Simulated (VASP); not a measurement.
**InPd: vacancies and antisites compared**

Wanted: a map of the native defects of InPd, all in one supercell and at one level. The start is a computed cell from the Materials Project.

Calculated with VASP 6.6.1; PBEsol; plane waves and PAW (In, Pd), in the first sound run; inputs show where later runs differ.

**1. The host crystal**

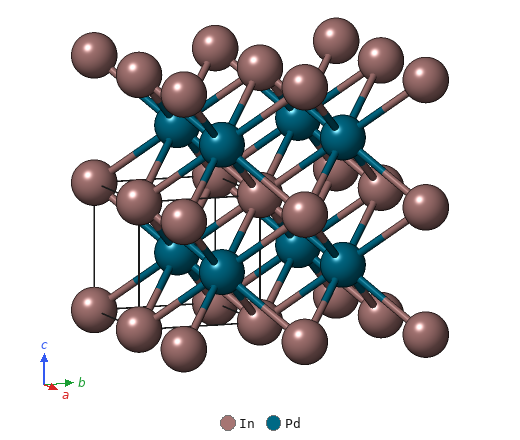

Start, viewed slightly off an axis; indium brown, palladium blue. 2×2×2 cells are drawn. Some periodic images of atoms are drawn too.

Structure file:

```cif
data_structure
_symmetry_space_group_name_H-M 'P 1'
_symmetry_Int_Tables_number 1
_cell_length_a 3.2719
_cell_length_b 3.2719
_cell_length_c 3.2719
_cell_angle_alpha 90.000
_cell_angle_beta 90.000
_cell_angle_gamma 90.000
_cell_volume 35.03
loop_
_atom_site_label
_atom_site_type_symbol
_atom_site_fract_x
_atom_site_fract_y
_atom_site_fract_z
_atom_site_occupancy
In1 In 0.00000 0.00000 0.00000 1
Pd2 Pd 0.50000 0.50000 0.50000 1
```

**2. The host at zero pressure**

The later steps need the crystal at this functional's own lattice; a raised cutoff keeps the stress reliable while the cell changes.

INCAR

```
SYSTEM = InPd
PREC = Accurate
ENCUT = 350
EDIFF = 1E-06
NELM = 120
ISMEAR = 1
SIGMA = 0.15
LREAL = .FALSE.
ALGO = Normal
GGA = PS
NBANDS = 12
LASPH = .TRUE.
LORBIT = 11
LWAVE = .FALSE.
LCHARG = .FALSE.
KPAR = 8
IBRION = 2
NSW = 40
ISIF = 3
EDIFFG = -0.02
POTIM = 0.4
```

POSCAR

```
InPd
1.0
    3.2718847800      0.0000000000      0.0000000000
    0.0000000000      3.2718847800      0.0000000000
    0.0000000000      0.0000000000      3.2718847800
In Pd
1 1
Direct
    0.0000000000      0.0000000000      0.0000000000
    0.5000000000      0.5000000000      0.5000000000
```

KPOINTS

```
Automatic mesh
0
Gamma
10 10 10
0 0 0
```

The projector-augmented-wave data sets are In and Pd (PBE family, release 64).

Started as:

```console
mpirun -np 8 vasp_std
```

Log:

```text
[banner, memory and clock lines left out]
running    8 mpi-ranks, on    1 nodes
 distrk:  each k-point on    1 cores,    8 groups
 distr:  one band on    1 cores,    1 groups

 POSCAR found type information on POSCAR InPd
 POSCAR found :  2 types and       2 ions
|                                                                             |
|           W    W    AA    RRRRR   N    N  II  N    N   GGGG   !!!           |
|           W    W   A  A   R    R  NN   N  II  NN   N  G    G  !!!           |
|           W    W  A    A  R    R  N N  N  II  N N  N  G       !!!           |
|           W WW W  AAAAAA  RRRRR   N  N N  II  N  N N  G  GGG   !            |
|           WW  WW  A    A  R   R   N   NN  II  N   NN  G    G                |
|           W    W  A    A  R    R  N    N  II  N    N   GGGG   !!!           |
|                                                                             |
|     For optimal performance we recommend to set                             |
|       NCORE = 2 up to number-of-cores-per-socket                            |
|     NCORE specifies how many cores store one orbital (NPAR=cpu/NCORE).      |
|     This setting can greatly improve the performance of VASP for DFT.       |
|     The default, NCORE=1 might be grossly inefficient on modern             |
|     multi-core architectures or massively parallel machines. Do your        |
|     Unfortunately you need to use the default for GW and RPA                |
|     calculations (for HF NCORE is supported but not extensively tested      |
|     yet).                                                                   |
|                                                                             |

|                                                                             |
|               ----> ADVICE to this user running VASP <----                  |
|                                                                             |
|     You enforced a specific xc type in the INCAR file but a different       |
|     [... a line on the potential file left out ...]
|     I HOPE YOU KNOW WHAT YOU ARE DOING!                                     |
|                                                                             |

 LDA part: xc-table for (Slater+PW92), standard interpolation
 POSCAR, INCAR and KPOINTS ok, starting setup
 FFT: planning ... GRIDC
 FFT: planning ... GRID_SOFT
 FFT: planning ... GRID
 WAVECAR not read
 entering main loop
       N       E                     dE             d eps       ncg     rms          rms(c)
DAV:   1     0.380535922468E+02    0.38054E+02   -0.45527E+03  1400   0.661E+02
DAV:   2    -0.945879147836E+01   -0.47512E+02   -0.44710E+02  1516   0.153E+02
DAV:   3    -0.103058094835E+02   -0.84702E+00   -0.84523E+00  1628   0.209E+01
DAV:   4    -0.103101489398E+02   -0.43395E-02   -0.43390E-02  1476   0.163E+00
DAV:   5    -0.103102194967E+02   -0.70557E-04   -0.70557E-04  1580   0.221E-01    0.675E+00
DAV:   6    -0.101157799733E+02    0.19444E+00   -0.77081E-01  1428   0.768E+00    0.330E+00
DAV:   7    -0.100541711659E+02    0.61609E-01   -0.11649E-01  1412   0.263E+00    0.186E+00
DAV:   8    -0.100247953876E+02    0.29376E-01   -0.35272E-02  1436   0.140E+00    0.433E-01
DAV:   9    -0.100248097509E+02   -0.14363E-04   -0.57035E-04  1408   0.146E-01    0.167E-01
DAV:  10    -0.100246458641E+02    0.16389E-03   -0.21063E-04  1456   0.725E-02    0.160E-02
DAV:  11    -0.100246448651E+02    0.99901E-06   -0.56693E-06  1520   0.207E-02
   1 F= -.10024645E+02 E0= -.10024142E+02  d E =-.100246E+02
 curvature:   0.00 expect dE= 0.000E+00 dE for cont linesearch  0.000E+00
 trial: gam= 0.00000 g(F)=  0.000E+00 g(S)=  0.270E-01 ort = 0.000E+00 (trialstep = 0.100E+01)
 search vector abs. value=  0.270E-01
 bond charge predicted
       N       E                     dE             d eps       ncg     rms          rms(c)
DAV:   1    -0.102959317311E+02   -0.27129E+00   -0.40794E+00  1416   0.203E+01    0.365E+00
DAV:   2    -0.100674475656E+02    0.22848E+00   -0.23870E+00  1416   0.131E+01    0.126E+00
DAV:   3    -0.100316334520E+02    0.35814E-01   -0.16287E-01  1376   0.362E+00    0.352E-01
DAV:   4    -0.100290553625E+02    0.25781E-02   -0.98498E-03  1440   0.526E-01    0.103E-01
DAV:   5    -0.100289308299E+02    0.12453E-03   -0.12863E-03  1416   0.315E-01    0.788E-02
DAV:   6    -0.100289530244E+02   -0.22195E-04   -0.22940E-05  1496   0.381E-02    0.407E-02
DAV:   7    -0.100289681375E+02   -0.15113E-04   -0.12908E-05  1472   0.190E-02    0.289E-03
DAV:   8    -0.100289682176E+02   -0.80117E-07   -0.40842E-07   756   0.560E-03
   2 F= -.10028968E+02 E0= -.10028288E+02  d E =-.432335E-02
 trial-energy change:   -0.004323  1 .order   -0.003569   -0.027027    0.019890
 step:   0.5992(harm=  0.5761)  dis= 0.00000  next Energy=   -10.032905 (dE=-0.826E-02)
 bond charge predicted
       N       E                     dE             d eps       ncg     rms          rms(c)
DAV:   1    -0.100749907864E+02   -0.46023E-01   -0.65570E-01  1412   0.820E+00    0.138E+00
DAV:   2    -0.100376398575E+02    0.37351E-01   -0.34468E-01  1420   0.510E+00    0.481E-01
DAV:   3    -0.100333594680E+02    0.42804E-02   -0.21267E-02  1376   0.126E+00    0.180E-01
DAV:   4    -0.100329603803E+02    0.39909E-03   -0.10531E-03  1432   0.165E-01    0.335E-02
DAV:   5    -0.100329618884E+02   -0.15081E-05   -0.52377E-05  1388   0.507E-02    0.278E-02
DAV:   6    -0.100329651016E+02   -0.32132E-05   -0.36662E-06  1484   0.173E-02    0.599E-03
DAV:   7    -0.100329649153E+02    0.18630E-06   -0.58795E-07   904   0.392E-03
   3 F= -.10032965E+02 E0= -.10032369E+02  d E =-.832005E-02
 curvature:  -0.29 expect dE=-0.111E-06 dE for cont linesearch -0.111E-06
 trial: gam= 0.00000 g(F)=  0.131E-64 g(S)=  0.388E-06 ort =-0.102E-03 (trialstep = 0.920E+00)
 search vector abs. value=  0.388E-06
 reached required accuracy - stopping structural energy minimisation
```

The job ended after 11 s (8 MPI ranks of AMD EPYC 7R13 (Zen 3), shared host; peak memory 0.94 GiB).

Lines that name or quote the potential files are left out of all logs, and their timing lines are given in words.

From OUTCAR (step 2):

```text
ion  position               nearest neighbor table
   1  0.000  0.000  0.000-   2 2.83   2 2.83   2 2.83   2 2.83   2 2.83   2 2.83   2 2.83   2 2.83

  LATTYP: Found a simple cubic cell.
 ALAT       =     3.2718847800

 Subroutine GETGRP returns: Found 48 space group operations
 (whereof 48 operations were pure point group operations)

The static configuration has the point symmetry O_h .

 Found     56 irreducible k-points:

   k-points           NKPTS =     56   k-points in BZ     NKDIM =     56   number of bands    NBANDS=     12

   dimension x,y,z NGX =    20 NGY =   20 NGZ =   20
   dimension x,y,z NGXF=    40 NGYF=   40 NGZF=   40

   ENCUT  =  350.0 eV  25.72 Ry    5.07 a.u.   4.99  4.99  4.99*2*pi/ulx,y,z

   NELECT =      13.0000    total number of electrons

 k-points in reciprocal lattice and weights: Automatic mesh
   0.00000000  0.00000000  0.00000000       0.001
   0.10000000  0.00000000  0.00000000       0.006
   0.20000000  0.00000000  0.00000000       0.006
   0.30000000  0.00000000  0.00000000       0.006
   0.40000000  0.00000000  0.00000000       0.006
   0.50000000  0.00000000  0.00000000       0.003
   0.10000000  0.10000000  0.00000000       0.012
   0.20000000  0.10000000  0.00000000       0.024
   0.30000000  0.10000000  0.00000000       0.024
[...]
0.50000000  0.50000000  0.40000000       0.006
   0.50000000  0.50000000  0.50000000       0.001

 average (electrostatic) potential at core
       1 -33.4658       2 -71.8023

 E-fermi :   8.9517

 k-point     1 :       0.0000    0.0000    0.0000
  band No.  band energies     occupation
    ...
      2       4.8156      2.00000
      3       4.8156      2.00000
      4       6.4619      2.00000
      5       6.4619      2.00000
      6       6.4619      2.00000
      7      13.0348      0.00000
      8      13.0348      0.00000
      9      13.0348      0.00000
     10      18.5337      0.00000
     11      19.1588      0.00000
    ...

 k-point     2 :       0.1000    0.0000    0.0000
  band No.  band energies     occupation
    ...
      2       4.8192      2.00000
      3       4.8430      2.00000
      4       6.3377      2.00000
      5       6.3377      2.00000
      6       6.4545      2.00000
      7      11.9918      0.00000
      8      13.3652      0.00000
      9      13.3652      0.00000
     10      18.7954      0.00000
     11      19.0930      0.00000
    ...

 k-point     3 :       0.2000    0.0000    0.0000
  band No.  band energies     occupation
    ...
      2       4.8288      2.00000
      3       4.8500      2.00000
      4       6.0459      2.00000
      5       6.0459      2.00000
      6       6.4351      2.00000
      7      10.1307     -0.00000
      8      14.2710      0.00000
      9      14.2710      0.00000
     10      18.8651      0.00000
     11      18.9137      0.00000
    ...

  Total        0.0025882      0.0025882      0.0025882      0.0000000      0.0000000      0.0000000
  in kB        0.1212408      0.1212408      0.1212408      0.0000000      0.0000000      0.0000000
  external PRESSURE =       0.1212408 kB  Pullay stress =       0.0000000 kB

  energy-cutoff  :      350.00
  volume of cell :       34.20
      direct lattice vectors                 reciprocal lattice vectors
     3.246033218 -0.000000000 -0.000000000     0.308068320  0.000000000 -0.000000000
    -0.000000000  3.246033218  0.000000000     0.000000000  0.308068320  0.000000000
     0.000000000 -0.000000000  3.246033218     0.000000000 -0.000000000  0.308068320

 POSITION                                       TOTAL-FORCE (eV/Angst)
 -----------------------------------------------------------------------------------
      0.00000      0.00000      0.00000         0.000000     -0.000000      0.000000
      1.62302      1.62302      1.62302        -0.000000      0.000000      0.000000
 -----------------------------------------------------------------------------------
    total drift:                               -0.000000      0.000000      0.000000

  FREE ENERGIE OF THE ION-ELECTRON SYSTEM (eV)
  ---------------------------------------------------
  free  energy   TOTEN  =       -10.0329649153 eV

  energy  without entropy=      -10.0311766722  energy(sigma->0) =      -10.03236883

 reached required accuracy - stopping structural energy minimisation

 total charge
# of ion       s       p       d       tot
------------------------------------------
    1        1.177   1.500   0.265   2.943
    2        0.427   0.429   8.654   9.509
--------------------------------------------------
tot          1.604   1.929   8.919  12.452

[... 3 further parts left out ...]
```

CONTCAR:

```
InPd
   1.00000000000000
     3.2460332175717665   -0.0000000000000000   -0.0000000000000000
    -0.0000000000000000    3.2460332175717665    0.0000000000000000
     0.0000000000000000   -0.0000000000000000    3.2460332175717665
  In              Pd
     1     1
Direct
     0.0000000000000000    0.0000000000000000    0.0000000000000000
     0.5000000000000000    0.5000000000000000    0.5000000000000000
```

This run has no spin polarisation. Its electron count is odd, so without a moment it is a metal by construction. The PAW data sets were made with PBE, which is usual practice but a small mismatch for other functionals. The data set In keeps the semicore shell frozen, which is cheaper and a little less accurate. The run keeps the 48 symmetry operations of its start, so it cannot find a distortion of lower symmetry.

Relaxation path:

```csv
step,energy less that of the first step (eV),largest force (eV/Å),pressure (GPa),volume (Å³)
1,0.0000,0.0000,-3.13,35.03
2,-0.0043,0.0000,2.39,33.66
3,-0.0083,0.0000,0.01,34.20
```

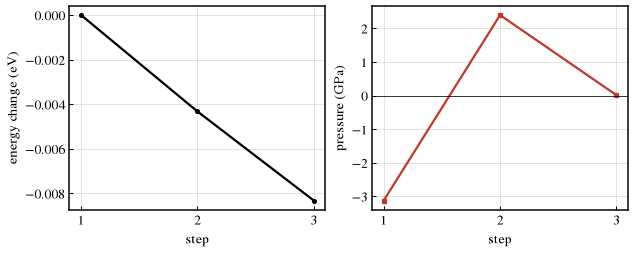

Energy and pressure along the relaxation.

```csv
"conventional cell, symmetrised",before,after,change
a (Å),3.272,3.246,-0.8 %
b (Å),3.272,3.246,-0.8 %
c (Å),3.272,3.246,-0.8 %
volume (Å³/atom),17.51,17.10,-2.4 %
```

Final coordinates:

```cif
data_structure
_symmetry_space_group_name_H-M 'P 1'
_symmetry_Int_Tables_number 1
_cell_length_a 3.2460
_cell_length_b 3.2460
_cell_length_c 3.2460
_cell_angle_alpha 90.000
_cell_angle_beta 90.000
_cell_angle_gamma 90.000
_cell_volume 34.20
loop_
_atom_site_label
_atom_site_type_symbol
_atom_site_fract_x
_atom_site_fract_y
_atom_site_fract_z
_atom_site_occupancy
In1 In 0.00000 0.00000 0.00000 1
Pd2 Pd 0.50000 0.50000 0.50000 1
```

This step gave:

```
electronic steps        : 26
electrons               : 13
free energy (TOTEN)     : -10.03 eV
energy at zero smearing : -10.03 eV
Fermi energy            : 8.952 eV
metallic                : yes
```

The run ended after 3 ionic steps, 0.008 eV below its first step, once forces and stress met EDIFFG = -0.02.

(Continued in part 2 of 7.)

[Lines on the potential files, build, host, timing and source positions are cut from VASP's logs without a mark.]

[Logs are printed without paths, hosts, clocks, repeated set-up lines and the standing remarks that a program may print on its own settings, such as how far it seeks lower states.]

[Hosts, paths, dates, database ids (printed as entryN), source tags and the programs' standing remarks are cut or masked in the printed files.]

[Runs that stopped without an error message from VASP are left out.]

[In band tables of VASP the shares of atoms and orbitals are scaled to a sum of 1 inside the atoms' spheres.]
